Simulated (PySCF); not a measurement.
## Single-point calculation, with input and output: SrO

- system: SrO
- method: B2PLYP/def2-TZVPP, RKS, core potentials def2-svp (PySCF 2.14.0)

The geometry comes from this level: GFN2-xTB.

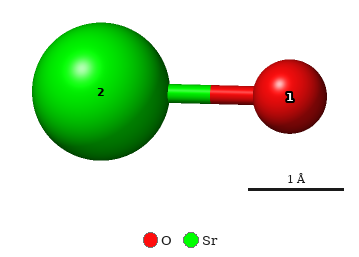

**Figure 1.** The structure as given in the input (ball-and-stick view, seen at a tilt; atoms are numbered from 1 in the order of the input). Sticks mark near contacts. Bond lengths as drawn: O–Sr 2.00 Å.

## The input (job.py)
```python
# SrO
from pyscf import gto, dft, mp

mol = gto.Mole()
mol.atom = [
    ('O', (0.000000, 0.000000, 0.000000)),
    ('Sr', (0.000000, 0.000000, 2.003170)),
]
mol.ecp = {'Sr': 'def2-svp'}
mol.basis = 'def2-tzvpp'
mol.max_memory = 1860
mol.verbose = 4
mol.spin = 0
mol.build()

mf = dft.RKS(mol, xc='0.53*HF + 0.47*B88, 0.73*LYP')
mf.conv_tol = 1e-10
mf.grids.level = 5
mf.kernel()
if not mf.converged:
    mf = mf.newton().run(mf.mo_coeff, mf.mo_occ)

pt = mp.MP2(mf, frozen=1).run()
energy = mf.e_tot + 0.27 * pt.e_corr
print('PT2 part  %.8f' % (0.27 * pt.e_corr))
print('Final energy', energy)
```

Command:
```bash
OMP_NUM_THREADS=1 python job.py
```

## What the program printed
```
PySCF version 2.14.0

[INPUT] num. atoms = 2
[INPUT] num. electrons = 18
[INPUT] charge = 0
[INPUT] spin (= nelec alpha-beta = 2S) = 0
[INPUT] symmetry False subgroup None
[INPUT] Mole.unit = angstrom
[INPUT] Symbol           X                Y                Z      unit          X                Y                Z       unit  Magmom
[INPUT]  1 O      0.000000000000   0.000000000000   0.000000000000 AA    0.000000000000   0.000000000000   0.000000000000 Bohr   0.0
[INPUT]  2 Sr     0.000000000000   0.000000000000   2.003170000000 AA    0.000000000000   0.000000000000   3.785442680945 Bohr   0.0

nuclear repulsion = 21.1335916939651
number of shells = 25
number of NR pGTOs = 106
number of NR cGTOs = 71
basis = def2-tzvpp
ecp = {'Sr': 'def2-svp'}

******** <class 'pyscf.dft.rks.RKS'> ********
method = RKS
initial guess = minao
damping factor = 0
level_shift factor = 0
DIIS = <class 'pyscf.scf.diis.CDIIS'>
diis_start_cycle = 1
diis_space = 8
diis_damp = 0
SCF conv_tol = 1e-10
SCF conv_tol_grad = None
SCF max_cycles = 50
direct_scf = True
direct_scf_tol = 1e-13
XC library pyscf.dft.libxc version 7.0.0
    S. Lehtola, C. Steigemann, M. J.T. Oliveira, and M. A.L. Marques.,  SoftwareX 7, 1–5 (2018)
XC functionals = 0.53*HF + 0.47*B88, 0.73*LYP
    A. D. Becke.,  Phys. Rev. A 38, 3098 (1988)
    C. Lee, W. Yang, and R. G. Parr.,  Phys. Rev. B 37, 785 (1988)
    B. Miehlich, A. Savin, H. Stoll, and H. Preuss.,  Chem. Phys. Lett. 157, 200 (1989)
radial grids:
    Treutler-Ahlrichs [JCP 102, 346 (1995); DOI:10.1063/1.469408] (M4) radial grids

becke partition: Becke, JCP 88, 2547 (1988); DOI:10.1063/1.454033
pruning grids: <function nwchem_prune>
grids dens level: 5
symmetrized grids: False
atomic radii adjust function: <function treutler_atomic_radii_adjust>
small_rho_cutoff = 0
Set gradient conv threshold to 1e-05
Initial guess from minao.
tot grids = 90304
init E= -103.83695979242
  HOMO = -0.580605056954373  LUMO = -0.26774616857168  gap/eV = 8.51332
cycle= 1 E= -105.263400144701  delta_E= -1.43  |g|= 1.29  |ddm|=  2.7
  HOMO = -0.0146414780266741  LUMO = 0.0123168881954534  gap/eV = 0.73357
cycle= 2 E= -97.3443790242688  delta_E= 7.92  |g|= 2.86  |ddm|= 3.48
  HOMO = -0.467556294773615  LUMO = -0.0830426484147821  gap/eV = 10.46315
cycle= 3 E= -105.331352328757  delta_E= -7.99  |g|= 1.12  |ddm|= 3.44
  HOMO = -0.397733063719522  LUMO = -0.0900494943719501  gap/eV = 8.37250
cycle= 4 E= -105.469001065745  delta_E= -0.138  |g|= 0.855  |ddm|= 0.245
  HOMO = -0.18130337435851  LUMO = -0.0584111301158998  gap/eV = 3.34407
cycle= 5 E= -105.65905973779  delta_E= -0.19  |g|= 0.111  |ddm|= 0.712
  HOMO = -0.19658235906944  LUMO = -0.0511582923369041  gap/eV = 3.95719
cycle= 6 E= -105.662002677679  delta_E= -0.00294  |g|= 0.0207  |ddm|= 0.0974
  HOMO = -0.197313291854152  LUMO = -0.0508604395886572  gap/eV = 3.98519
cycle= 7 E= -105.661989677009  delta_E= 1.3e-05  |g|= 0.0338  |ddm|= 0.0434
  HOMO = -0.201422758510367  LUMO = -0.0511948231940806  gap/eV = 4.08791
cycle= 8 E= -105.66227533415  delta_E= -0.000286  |g|= 0.0088  |ddm|= 0.0257
  HOMO = -0.203006415242007  LUMO = -0.0513205791774674  gap/eV = 4.12758
cycle= 9 E= -105.662312167799  delta_E= -3.68e-05  |g|= 0.00193  |ddm|= 0.0191
  HOMO = -0.202808960223521  LUMO = -0.0513168257903018  gap/eV = 4.12231
cycle= 10 E= -105.662314492696  delta_E= -2.32e-06  |g|= 0.00102  |ddm|= 0.00513
  HOMO = -0.202612979948471  LUMO = -0.0513183785504019  gap/eV = 4.11694
cycle= 11 E= -105.662315195668  delta_E= -7.03e-07  |g|= 0.000104  |ddm|= 0.00426
  HOMO = -0.202623441157396  LUMO = -0.0513238824869049  gap/eV = 4.11707
cycle= 12 E= -105.662315200088  delta_E= -4.42e-09  |g|= 2.53e-05  |ddm|= 0.000195
  HOMO = -0.202626010125328  LUMO = -0.0513243174646334  gap/eV = 4.11713
cycle= 13 E= -105.662315200421  delta_E= -3.33e-10  |g|= 6.06e-06  |ddm|= 6.7e-05
  HOMO = -0.202624588611758  LUMO = -0.0513242675117809  gap/eV = 4.11709
cycle= 14 E= -105.662315200437  delta_E= -1.62e-11  |g|= 8.52e-07  |ddm|= 1.05e-05
  HOMO = -0.202624773064198  LUMO = -0.0513241748899915  gap/eV = 4.11710
```

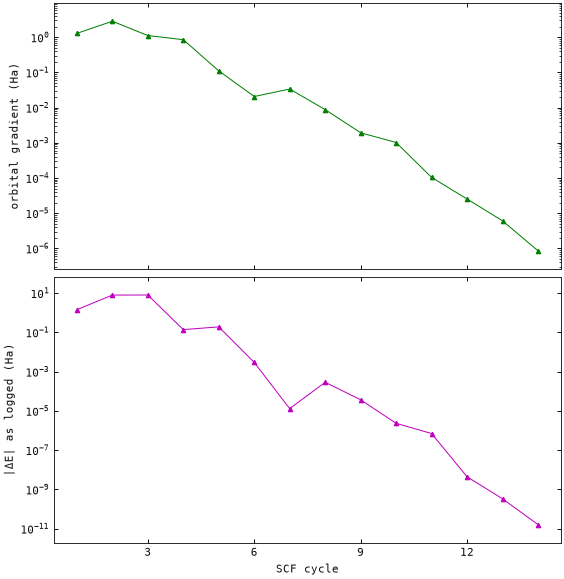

**Figure 2.** Convergence of the self-consistent field: orbital gradient and size of the energy change against the SCF cycle. The residual comes down, with one marked jump up, by a factor of about 2, at step 2.

```
Extra cycle  E= -105.662315200437  delta_E= -1.14e-13  |g|= 1.63e-06  |ddm|= 2.65e-06
converged SCF energy = -105.662315200437

******** <class 'pyscf.mp.mp2.RMP2'> ********
nocc = 8, nmo = 70
frozen orbitals 1
E(RMP2) = -106.285118001693  E_corr = -0.622802801255466
E(SCS-RMP2) = -106.256754835538  E_corr = -0.594439635100863
E_corr(same-spin) = -0.176450453545035
E_corr(oppo-spin) = -0.446352347710432
PT2 part  -0.16815676
Final energy -105.83047195677615
```

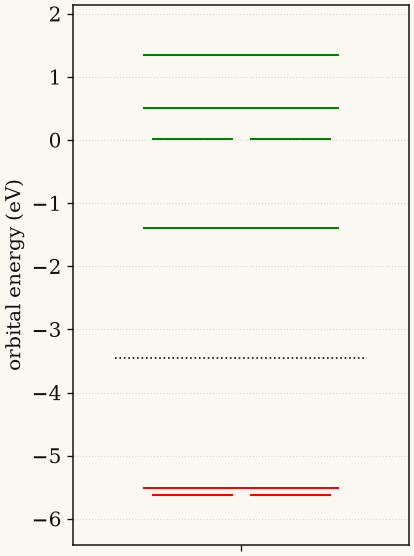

**Figure 3.** Orbital energies near the frontier; the dotted line parts filled from empty levels, and levels within 0.02 eV of each other stand side by side. Highest filled −5.51 eV, lowest empty −1.40 eV, 4.11 eV apart.

## Summary

```tsv
quantity	value
outcome	converged
total energy	−105.830472 hartree
SCF energy	−105.662315 hartree
basis functions	71
HOMO	−5.51 eV
LUMO	−1.40 eV
dipole moment	10.44 D
hardware	1 thread of Arm Neoverse V1, 24 GiB of memory available, shared host
wall time	5.7 s
peak memory	0.33 GiB
```
